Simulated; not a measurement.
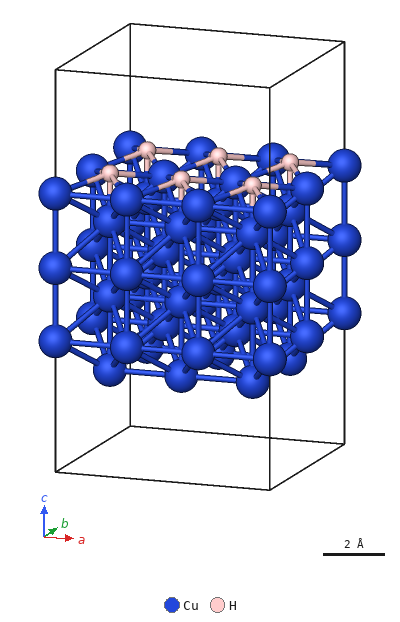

Fig. 1: The structure as given in the input (ball-and-stick view of the 3 × 2 repeat of the cell, with the vacuum cut short, seen slightly off an axis). An atom can appear more than once, as a periodic image.

## Single-point calculation, with input and output: Cu₆H

System: Cu₆H (slab, 7 atoms in the cell).
Method: DFT, PBEsol, plane waves, PAW, no spin polarisation.

The structure derives from an entry of the Crystallography Open Database. Figures and captions count atoms from 1; the log counts them from 0 in places.

**Input file**
```yaml
crystal:
  lattice:
    - [2.5196845176, 0.0, 0.0]
    - [0.0, 3.5633720176, 0.0]
    - [0.0, 0.0, 25.2992112939]
  atoms:
    - { symbol: Cu, position: [0.5, 0.5, 0.3359788533] }
    - { symbol: Cu, position: [0.0, 0.0, 0.3857765425] }
    - { symbol: Cu, position: [0.5, 0.5, 0.4355742315] }
    - { symbol: Cu, position: [0.0, 0.0, 0.4841622357] }
    - { symbol: Cu, position: [0.5, 0.5, 0.5358438313] }
    - { symbol: Cu, position: [0.0, 0.0, 0.5840216457] }
    - { symbol: H, position: [0.5, 0.5, 0.5998593077] }
basis:
  ecutwfc: 420
kpoints:
  mp_grid: { grid: [11, 8, 1] }
hamiltonian:
  xc: pbesol
scf:
  occupations: { method: gaussian, width: 0.1 }
  algorithm: density_mixing
output:
  forces: true
  eigenvalues: true
efield:
  axis: 3
  dipole_correction: true
  ramp_width: 0.04
```

Launch command:
```bash
dft run input.yaml --threads 2 --pin off --max-ram 5120MiB --backend cpu --events-out ev --progress --plain --runs-dir out
```

**Output**
```
Engine: dft, x86_64-unknown-linux-gnu
Pseudopotentials: kind: paw
Pseudopotential: Cu, paw, valence charge 19, recommended cutoff 420 eV (normal), Cu.paw
Pseudopotential: H, paw, valence charge 1, recommended cutoff 420 eV (normal), H.paw
Functional definition: PBEsol
  exchange = pbesol_x
  correlation = pbesol_c
Crystal: 7 atoms, lattice volume = 227.151 Å³
Basis set: ecut = 420 eV, 4439 PW (Γ), exchange–correlation on 36×48×360 points (8 copies of the dense FFT grid, shifted against one another)
Bands: 69, of which v1, the nominal top of the filled ones, is band 58 counted from 1 (57 counted from 0)
Symmetry: 4 space group operations
Space group: Pmm2 (ITA 25), of the structure as read, at distance tolerance 6.1e-5 Å
k-points: 30 of 88
Non-local potential: Cu, projectors of the file, l = 0: 3, l = 1: 2, l = 2: 3, l = 3: 1
Non-local potential: H, projectors of the file, l = 0: 2, l = 1: 1
PAW form: soft (Blöchl's): semilocal exchange-correlation on the pseudo side does not see the compensation charge
PAW frozen core: Cu, regenerated for the run's functional, and the local potential with it (the file was generated under x = pbe(κ = 0.804, μ = 0.2195149727645171), c = pbe(β = 0.06672455060314922))
PAW one-centre angular grid: Cu, 590 points (default); XC on 64 Gauss nodes
PAW one-centre angular grid: H, 110 points (default); XC on 64 Gauss nodes
Initial density: superposition of atomic densities (neutral atoms: chi_scale 0, normalization atom), corrected by the library's trained network
Initial wavefunctions: pseudopotential atomic-orbital guess
Functional: x = pbesol(κ = 0.804, μ = 0.12345679012345678), c = pbesol(β = 0.046)
SCF iter   1: F=—  HF=-39546.111470 eV  |F-HF|=—  |Δ(HF+E_count)|=         —  Δρ=1.16e-2  dr2=3.10e-1  ethr=1.77e-3  p=0.028 e·Å  D=2.20e-2 V/Å  ΔV_dip=-0.56 eV  dr2_dipole=2.93e-2  V_vac-E_F(+/−)=3.87/4.42 eV  ⟨swp⟩=8.5  Hψ=9126  notcnv=0  defer=31
efield: sawtooth ramp at fractional position 0.9479 (placed from the atoms, in the widest stretch of the axis that holds none; the zero of the levels goes with the place), width 0.0400; the density the first Hamiltonian is built on has a dipole p = 0.028 e·Å; the dipole correction subtracts the counter field D = 2.20e-2 V/Å, which shifts the + side's vacuum level by -0.56 eV against the − side's; the planar-averaged density in the ramp window peaks in size at 8.0e-6 e/Å³
preconditioner: auto → LDOS  [metal: Δε(μ)=0.073 eV  Ē_g=7.962 eV  σ=0.100 eV  W_gap=0.38  n_scr=44 (ndim 8)  ℏωp=20.2 eV  f_vac=0.639  D(μ)=1.82/eV (n_scr^D=8)  β→1.0]
SCF iter   2: F=—  HF=-39546.365528 eV  |F-HF|=—  |Δ(HF+E_count)|=   2.54e-1  Δρ=3.00e-2  dr2=1.12e0  ethr=2.70e-4  p=0.007 e·Å  D=5.37e-3 V/Å  ΔV_dip=-0.14 eV  dr2_dipole=3.70e-4  V_vac-E_F(+/−)=4.69/4.83 eV  ⟨swp⟩=3.0  Hψ=5025  notcnv=0  defer=145  recentre
SCF iter   3: F=—  HF=-39546.075627 eV  |F-HF|=—  |Δ(HF+E_count)|=   2.90e-1  Δρ=4.60e-3  dr2=2.72e-2  ethr=2.70e-4  p=0.010 e·Å  D=8.02e-3 V/Å  ΔV_dip=-0.20 eV  dr2_dipole=2.05e-4  V_vac-E_F(+/−)=4.34/4.54 eV  ⟨swp⟩=2.4  Hψ=3958  notcnv=0  defer=143
SCF iter   4: F=—  HF=-39546.068640 eV  |F-HF|=—  |Δ(HF+E_count)|=   6.99e-3  Δρ=8.21e-4  dr2=9.25e-4  ethr=2.37e-5  p=0.013 e·Å  D=1.06e-2 V/Å  ΔV_dip=-0.27 eV  dr2_dipole=1.47e-5  V_vac-E_F(+/−)=4.30/4.56 eV  ⟨swp⟩=2.7  Hψ=3648  notcnv=0  defer=138
SCF iter   5: F=—  HF=-39546.068678 eV  |F-HF|=—  |Δ(HF+E_count)|=   3.78e-5  Δρ=4.76e-4  dr2=3.50e-4  ethr=8.05e-7  p=0.013 e·Å  D=1.03e-2 V/Å  ΔV_dip=-0.26 eV  dr2_dipole=1.61e-5  V_vac-E_F(+/−)=4.30/4.57 eV  ⟨swp⟩=2.7  Hψ=3784  notcnv=0  defer=138
SCF iter   6: F=—  HF=-39546.068705 eV  |F-HF|=—  |Δ(HF+E_count)|=   2.72e-5  Δρ=1.74e-4  dr2=4.54e-5  ethr=3.05e-7  p=0.013 e·Å  D=1.06e-2 V/Å  ΔV_dip=-0.27 eV  dr2_dipole=3.73e-6  V_vac-E_F(+/−)=4.30/4.57 eV  ⟨swp⟩=2.0  Hψ=2777  notcnv=0  defer=138
SCF iter   7: F=—  HF=-39546.068708 eV  |F-HF|=—  |Δ(HF+E_count)|=   3.01e-6  Δρ=9.81e-5  dr2=1.40e-5  ethr=3.95e-8  p=0.013 e·Å  D=1.07e-2 V/Å  ΔV_dip=-0.27 eV  dr2_dipole=7.24e-7  V_vac-E_F(+/−)=4.30/4.57 eV  ⟨swp⟩=2.0  Hψ=2963  notcnv=0  defer=138
SCF iter   8: F=—  HF=-39546.068712 eV  |F-HF|=—  |Δ(HF+E_count)|=   4.23e-6  Δρ=2.25e-5  dr2=9.00e-7  ethr=1.22e-8  p=0.014 e·Å  D=1.08e-2 V/Å  ΔV_dip=-0.27 eV  dr2_dipole=1.47e-7  V_vac-E_F(+/−)=4.30/4.57 eV  ⟨swp⟩=2.0  Hψ=2881  notcnv=0  defer=138
SCF iter   9: F=—  HF=-39546.068714 eV  |F-HF|=—  |Δ(HF+E_count)|=   1.80e-6  Δρ=1.32e-5  dr2=2.16e-7  ethr=7.83e-10  p=0.014 e·Å  D=1.08e-2 V/Å  ΔV_dip=-0.27 eV  dr2_dipole=1.37e-10  V_vac-E_F(+/−)=4.30/4.57 eV  ⟨swp⟩=2.9  Hψ=3577  notcnv=0  defer=138
SCF iter  10: F=-39546.068714 eV  HF=-39546.068714 eV  |F-HF|=6.41e-8  |Δ(HF+E_count)|=   2.30e-7  Δρ=5.29e-6  dr2=3.56e-8  ethr=8.70e-11  p=0.014 e·Å  D=1.08e-2 V/Å  ΔV_dip=-0.27 eV  dr2_dipole=4.01e-12  V_vac-E_F(+/−)=4.30/4.57 eV  ⟨swp⟩=18.6  Hψ=10463  notcnv=0
SCF 1 converged in 10 iterations: F = -39546.068714 eV  dr2 = 3.56e-8
  greatest PAW one-centre occupation: 1.000 electrons in one spin orbital (limit 2), on the Cu atom at site 5 (counted from 0), in its partial waves of l = 0
```

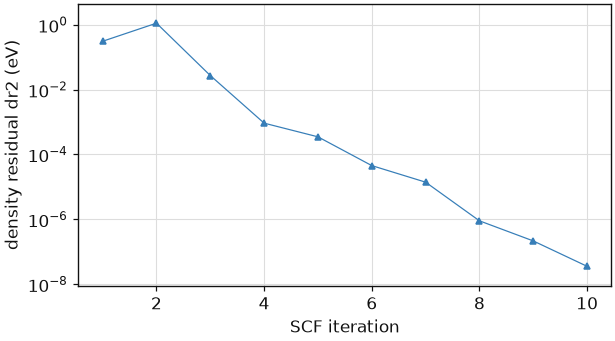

Fig. 2: Convergence of the self-consistent field: density residual dr2 against the SCF iteration. The residual comes down, with one marked jump up, by a factor of about 4, at step 2.

```
SCF converged after 10 iterations
Free energy (F): -39546.068714 eV
Harris-Foulkes:  -39546.068714 eV  (|F-HF|=6.41e-8)
Internal energy: -39546.061373 eV  (E = F + TS)
E sigma→0 (E₀):  -39546.065044 eV
Entropy (-TS):   -0.007341 eV (-1.049 meV/atom)
Fermi energy:    2.266522 eV
Dipole field:    D = 0.010818 V/Å  (p = 0.013580 e·Å, saw-weighted, corrected)
Work function:   Φ+ = 4.2993 eV   Φ− = 4.5730 eV
Levels:          The Fermi level and band energies are counted from a zero that moves with the ramp; work functions are not
--- Per-component energies (eV) ---
  E_band       = -3800.556685
  E_kinetic    = 1813.162128
  E_local      = -301049.888089  (includes V_loc(G=0)·N_el)
  E_nonlocal   = 2358.600886
  E_hartree    = 148243.543663
  E_xc         = -540.162851
  E_vxc        = -700.057961  (∫ρ·V_xc dr)
  E_paw        = -9765.204011  (= ΣΔE_a)
  E_vpaw       = -2709.628885  (= ΣTr[D̂ρ^β])
  E_aug_tail   = 0.000357  (compensation charges beyond the density's cutoff)
  E_efield     = 0.000073  (sawtooth field / dipole correction)
  E_vefield    = 0.204056  (∫n·V_field dr)
  E_ewald      = 119392.649258
  E_core_change = 1.237213  (= ΣΔE_core)
  E_smearing   = -0.007341  (= −TS)
  E_closure    = -0.000000  (closes the sum)
  Σ components = -39546.068714   (vs F -39546.068714, Δ=0.00e0)
--- Forces (eV/Å), atoms counted from 1 ---
  atom   1  Cu     0.00000000     0.00000000     0.47636500
  atom   2  Cu     0.00000000    -0.00000000    -0.54148258
  atom   3  Cu     0.00000000     0.00000000     0.06382836
  atom   4  Cu     0.00000000     0.00000000     0.00257949
  atom   5  Cu     0.00000000     0.00000000     0.00261921
  atom   6  Cu     0.00000000    -0.00000000    -0.00069840
  atom   7  H      0.00000000    -0.00000000    -0.00327208
  max |Σ_I F_I| component: 6.10e-5 eV/Å
--- Band table (eV; the first three rows and the last of 30) ---
  k-point 0: bands = ["-110.3944", "-110.0532", "-110.0374", "-109.9347", "-109.8836", "-109.4358", "-68.0074", "-67.8898", "-67.8204", "-67.6046", "-67.5756", "-67.5566", "-67.5504", "-67.5404", "-67.5295", "-67.4577", "-67.4446", "-67.4437", "-67.4242", "-67.4203", "-67.3608", "-66.9954", "-66.9506", "-66.9358", "-7.2748", "-6.0775", "-4.1833", "-2.7819", "-2.5919", "-2.2278", "-2.0893", "-1.6099", "-1.4337", "-1.2758", "-1.2171", "-0.9755", "-0.9240", "-0.7998", "-0.7769", "-0.6963", "-0.4765", "-0.4467", "-0.4317", "-0.1852", "-0.1349", "-0.0933", "-0.0313", "-0.0029", "0.1624", "0.2087", "0.3938", "0.4045", "0.5683", "0.5844", "0.6277", "0.7363", "0.9265", "1.4094", "3.5403", "4.5197", "5.6367", "6.5198", "6.6429", "7.0770", "7.2428", "7.7702", "8.7538", "9.1936", "9.4402"]
  k-point 1: bands = ["-110.3944", "-110.0528", "-110.0377", "-109.9347", "-109.8836", "-109.4358", "-68.0077", "-67.8897", "-67.8203", "-67.6044", "-67.5776", "-67.5555", "-67.5510", "-67.5380", "-67.5304", "-67.4582", "-67.4443", "-67.4437", "-67.4243", "-67.4206", "-67.3607", "-66.9954", "-66.9507", "-66.9357", "-7.0877", "-5.9045", "-4.0674", "-2.7726", "-2.5912", "-2.2192", "-2.1088", "-1.7098", "-1.3828", "-1.2174", "-1.0640", "-0.9978", "-0.9028", "-0.7902", "-0.7811", "-0.6552", "-0.5825", "-0.4756", "-0.4507", "-0.2428", "-0.1752", "-0.0813", "-0.0740", "0.1140", "0.1789", "0.1971", "0.3569", "0.4716", "0.4783", "0.5906", "0.6042", "0.7664", "0.9079", "1.4531", "3.3438", "3.6449", "4.8721", "5.8407", "6.7181", "7.0975", "7.4520", "7.6469", "8.7781", "9.1808", "9.5869"]
  k-point 2: bands = ["-110.3944", "-110.0518", "-110.0386", "-109.9348", "-109.8836", "-109.4358", "-68.0084", "-67.8894", "-67.8199", "-67.6035", "-67.5833", "-67.5525", "-67.5491", "-67.5355", "-67.5331", "-67.4589", "-67.4439", "-67.4437", "-67.4246", "-67.4213", "-67.3603", "-66.9955", "-66.9512", "-66.9353", "-6.5415", "-5.4046", "-3.7640", "-2.8111", "-2.6428", "-2.2879", "-2.1693", "-1.7512", "-1.2779", "-1.1081", "-1.0720", "-0.9238", "-0.8352", "-0.7643", "-0.7548", "-0.7129", "-0.5689", "-0.5598", "-0.4221", "-0.3060", "-0.2643", "-0.1477", "-0.0037", "0.1366", "0.1728", "0.2678", "0.3057", "0.3565", "0.5044", "0.5610", "0.6053", "0.8038", "0.8811", "1.4881", "1.7425", "3.0204", "3.8915", "4.8088", "6.7616", "7.2799", "7.6865", "8.0116", "8.2082", "9.5941", "9.7436"]
  k-point 29: bands = ["-110.3888", "-110.0446", "-110.0346", "-109.9294", "-109.8780", "-109.4302", "-68.0011", "-67.8883", "-67.8839", "-67.6241", "-67.6220", "-67.5650", "-67.5569", "-67.5521", "-67.5470", "-67.5084", "-67.4827", "-67.4572", "-67.4402", "-67.4158", "-67.3553", "-67.0603", "-66.9459", "-66.9303", "-3.5651", "-2.8012", "-2.4630", "-2.0453", "-1.9534", "-1.8303", "-1.6599", "-1.4489", "-1.3799", "-1.2676", "-1.2250", "-1.0234", "-0.9505", "-0.9474", "-0.8069", "-0.6830", "-0.5824", "-0.5108", "-0.3756", "-0.1669", "0.0653", "0.2613", "0.3125", "0.3370", "0.4054", "0.5171", "0.6361", "0.6880", "0.7821", "0.9398", "1.9178", "2.0097", "2.8696", "3.9455", "4.1837", "6.2972", "6.2983", "6.6844", "6.8897", "7.3614", "7.6668", "8.9629", "9.1139", "9.1403", "10.4149"]
```

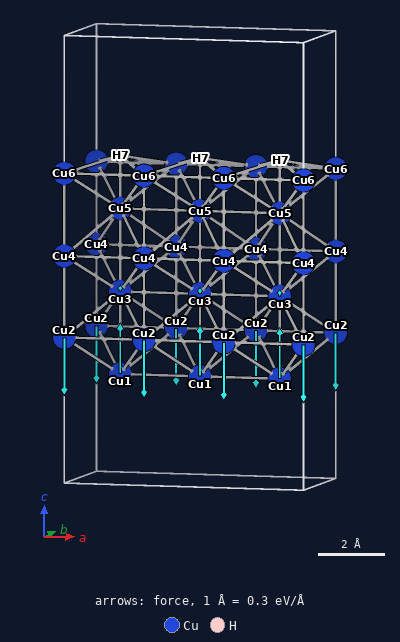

Fig. 3: Forces on the atoms as teal arrows (ball-and-stick view of the 3 × 1 repeat of the cell, with the vacuum cut short, seen slightly off an axis; atoms are numbered from 1 in the order of the input); the smallest are left out. The largest act on Cu2 (0.54 eV/Å); Cu1 (0.48 eV/Å). The geometry is not a stationary point of this energy.

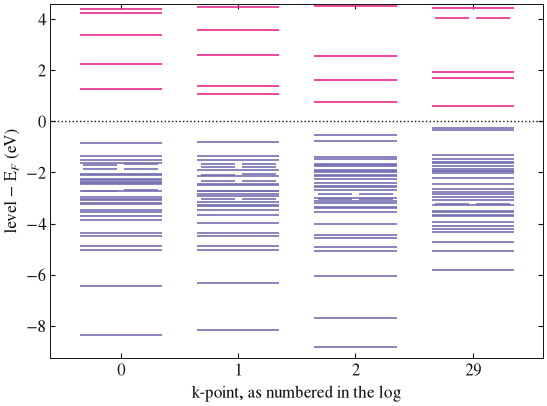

Fig. 4: Kohn–Sham levels near the Fermi level (dotted) at the few k-points that the log prints; levels within 0.02 eV of each other stand side by side. The system is metallic on the full mesh.

**Results in brief**

```json
{"quantity": "outcome", "value": "converged"}
{"quantity": "electrons treated", "value": "115"}
{"quantity": "free energy", "value": "−39546.0687 eV"}
{"quantity": "Fermi energy", "value": "2.267 eV"}
{"quantity": "gap on the k-point mesh", "value": "none (metallic)"}
{"quantity": "largest force (length of the vector)", "value": "0.541 eV/Å"}
{"quantity": "hardware", "value": "2 threads of Intel Xeon (Granite Rapids), 64 GiB of memory available, shared host"}
{"quantity": "wall time", "value": "14 s (CPU time 27 s)"}
{"quantity": "peak memory", "value": "0.73 GiB"}
```

Settings chosen away from the usual ones: scf.algorithm set to density_mixing.
